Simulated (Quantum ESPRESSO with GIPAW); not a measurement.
# Chemical-shift anisotropy of ¹³C in Na₂CO₃

Na₂CO₃ in the hexagonal space group P6₃/mmc. Shieldings were computed by the GIPAW method with PBEsol in Quantum ESPRESSO, after the atoms had been relaxed in the given cell. Shifts (zero: tetramethylsilane) follow from the shieldings by a line fitted to 5 measured values of other solids, which scatter about it by 0.8 ppm. The plot shows what the C site would give in a powder that doesn't spin, from the shielding tensor alone; couplings to other nuclei are left out, and 1.0 ppm of broadening is added.

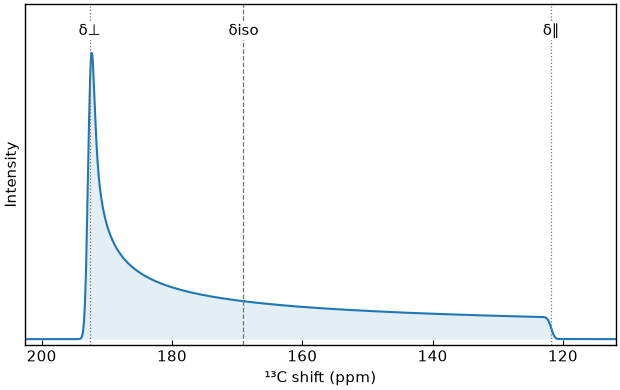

Each C atom has three O at 1.29 Å. Two of the three principal shifts coincide, so the pattern has one high edge at δ⊥ = 192.6 ppm, where the field lies across the unique axis, and runs out at δ∥ = 121.8 ppm, where it lies along it. Far more crystallites have the axis across the field than along it, which is why the edge at δ⊥ is the high one. The span is 70.8 ppm and the skew 1.00. Fast spinning at the magic angle would gather all this into one line at the mean, 169.0 ppm. The most shielded direction (δ₃₃) stands at right angles to the plane of the three O neighbours. NMR of Na₂CO₃ has been measured on another structure (C2/m).

Wall times in the study that this comes from, which may hold more runs than are used here (PBEsol, Na2CO3, 12 atoms, k-mesh 5×5×4, cutoff 75 Ry), all on 4 MPI ranks of Arm Neoverse V1, shared host:

| program | run | wall time |
| --- | --- | --- |
| Quantum ESPRESSO's pw.x | SCF | 2.8 min |
| Quantum ESPRESSO's gipaw.x | NMR shieldings | 26 min |

Each time is that of one step. Some steps read the files of earlier runs, which need not all be listed here.

[This study's Quantum ESPRESSO runs used a patched development version (8.0dev).]
